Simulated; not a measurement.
```xyz
2
Lattice="2.6371 0.0000 0.0000 -1.3186 2.2838 0.0000 0.0000 0.0000 4.6608" Properties=species:S:1:pos:R:3 pbc="T T T"
Zn    0.0000    1.5225    1.1652
Zn    1.3186    0.7613    3.4956
```

Space group P6₃/mmc.

Level of theory: DFT, PBEsol, PAW with the program's default frozen-core files, scalar-relativistic; relaxation of cell and atoms.

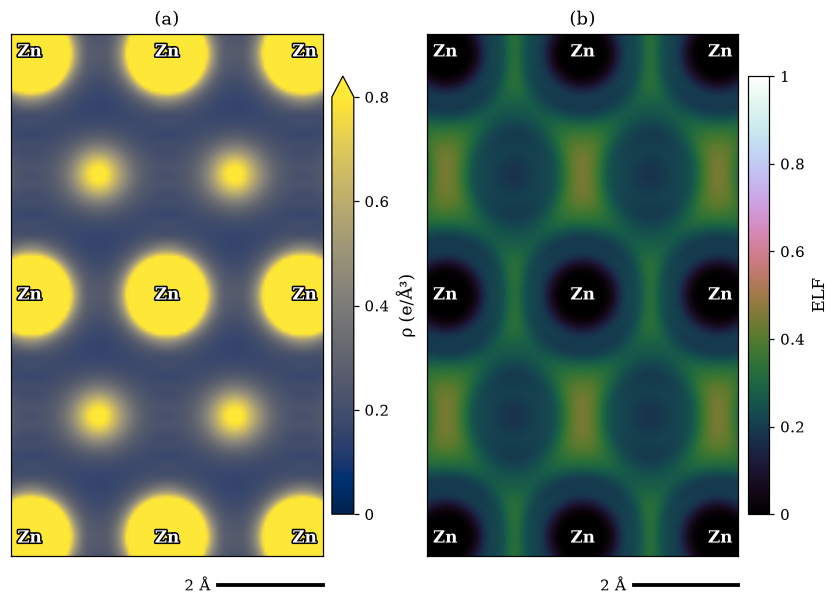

Zn. (a) valence electron density; (b) electron localisation function on the (100) plane of the conventional cell.

**Describe what can be read from this map.**

Atoms in the plane: Zn. Atoms just off the plane (Zn, 0.8 Å away) can leave unmarked features too. Zn–Zn (2.64 Å): ρ at the midpoint is about 0.26 e/Å³; the ELF is about 0.30 at the midpoint. Between the atoms the lowest density in this plane is 0.16 e/Å³.

**Does the calculation give a band gap?**

It is metallic or semimetallic at this level of theory: no gap opens.

The PBEsol relaxation behind this (2 atoms in its input) needed 32 s of wall time on one thread of Arm Neoverse V1, with a peak memory of 0.34 GiB. The host was shared with other jobs. The program was a development build.
